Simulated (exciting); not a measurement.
Consider KAsF6, space group R-3m.

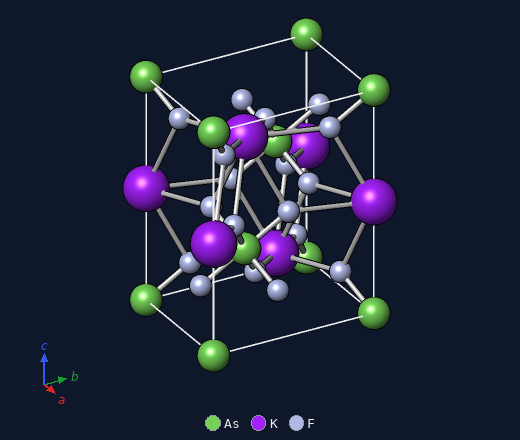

The structure (arsenic green, potassium purple, fluorine light blue). Bonds to atoms that aren't drawn are left out. Some periodic images of atoms are drawn too.

```xyz
8
Lattice="3.6760 2.1223 2.4117 -3.6760 2.1223 2.4117 0.0000 -4.2447 2.4117" Properties=species:S:1:pos:R:3 pbc="T T T"
As    0.0000    0.0000    0.0000
K     0.0000    0.0000    3.6175
F     2.4298   -1.4029    3.7236
F     0.0000    2.8057    3.7236
F    -2.4298   -1.4029    3.7236
F    -2.4298    1.4029    3.5114
F     2.4298    1.4029    3.5114
F     0.0000   -2.8057    3.5114
```

Absorber: atom 3, with 1 As at 1.81 Å (terminal, site symmetry m). Method: exciting, all-electron LAPW+lo, LDA, exchange and screened direct term (singlet BSE), 3×3×3 shifted k points, 43 conduction bands, |G+q| up to 3 bohr⁻¹, full RPA screening with nempty = 75, Lorentzian half width 0.45 eV.

Question: What does the F K spectrum look like, and is there a bound core exciton?

Bound core exciton? Yes on this mesh: the first bright state (over 5 % of the brightest) lies at -4.24 eV from the Kohn–Sham onset and at -4.43 eV from the lowest bare transition of its own mesh; weaker or dark states reach down to -4.30 eV. Maxima (height): -4.3 eV (1.00), 1.8 eV (0.66), 5.6 eV (0.53), 8.0 eV (0.34), 10.7 eV (0.19) and 18.1 eV (0.19).

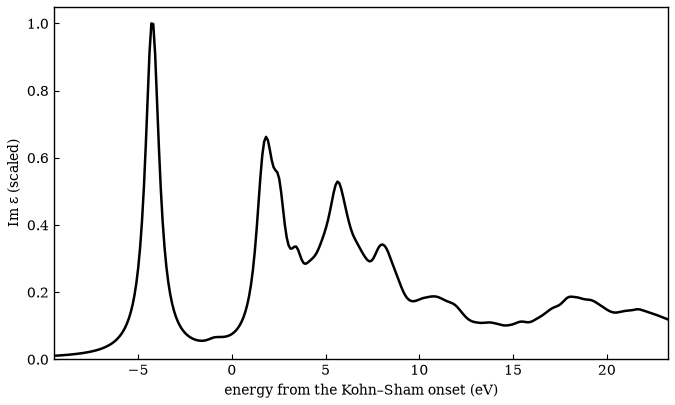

Energy from the Kohn–Sham onset, core level to the lowest empty state found on the meshes used; Im ε in relative units.

With 27 k points the binding energies are rough, and fine structure above the first lines is partly noise of the mesh. Exchange and the short-range direct term aren't converged in the kernel cutoff. The zero comes from the unshifted 3×3×3 ground-state mesh; it is exact only where the band minimum lies on that mesh. The structure is a published determination, not relaxed.

Wall times in the study that this comes from, which may hold more runs than are used here (exciting, LDA, LAPW, KAsF6, 8 atoms, k-mesh 3×3×3), all on 4 MPI ranks of Arm Neoverse V2, shared host:

| run | empty bands | runs | wall time |
| --- | --- | --- | --- |
| SCF | – | 2 | 2.4 to 4.9 min each |
| core-level BSE | 43 | 1 | 23 min |

Each time is that of one step. Some steps read the files of earlier runs, which need not all be listed here.

[Banner, clock and machine lines of the logs are left out without a mark of their own.]

[Logs are printed without paths, hosts, clocks, repeated set-up lines and the standing remarks that a program may print on its own settings, such as how far it seeks lower states.]

[Hosts, paths, dates, database ids (printed as entryN), source tags and the programs' standing remarks are cut or masked in the printed files.]
